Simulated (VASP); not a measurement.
# AgCl: electron bands by LDA, PBE and r²SCAN

AgCl, cubic, space group Fm3̄m (No. 225), a = 5.545 Å. The same cell and path were run with LDA, PBE and r²SCAN in VASP. Each set has its zero at its own valence-band top.

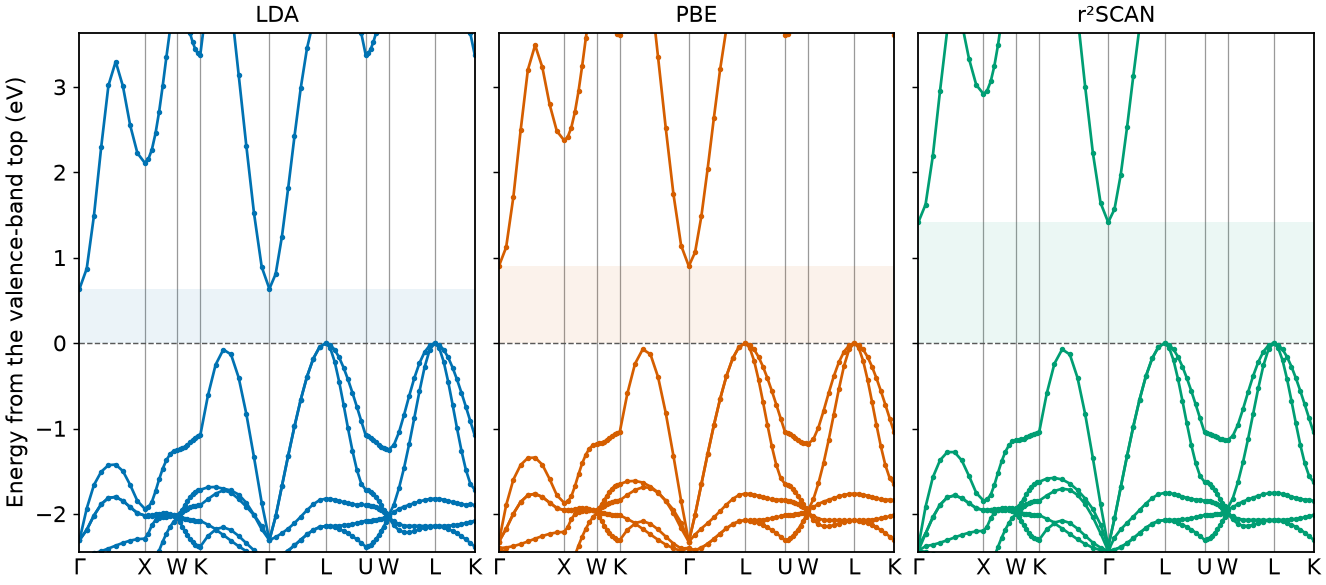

```
functional  gap on the path (eV)  smallest vertical gap (eV)  valence top  conduction bottom
       LDA                  0.64                        2.76            L                  Γ
       PBE                  0.90                        2.99            L                  Γ
    r²SCAN                  1.42                        3.53            L                  Γ
```

r²SCAN gives the widest gap on this path, 1.42 eV, and LDA the narrowest, 0.64 eV: 0.78 eV apart. Both band edges stay at the same points. The run leaves out spin–orbit coupling, which splits some of these bands by up to a few tenths of an eV.

Values given without a source come from calculations.

Run times and hardware (VASP, SCF and bands, AgCl, 2 atoms, k-mesh 6×6×6, cutoff 350 eV), all on 4 MPI ranks of Intel Xeon Platinum 8375C at 2.90GHz (Ice Lake), shared host:

| level | wall time |
| --- | --- |
| LDA | 7.4 s |
| PBE | 7 s |
| r2SCAN | 28 s |
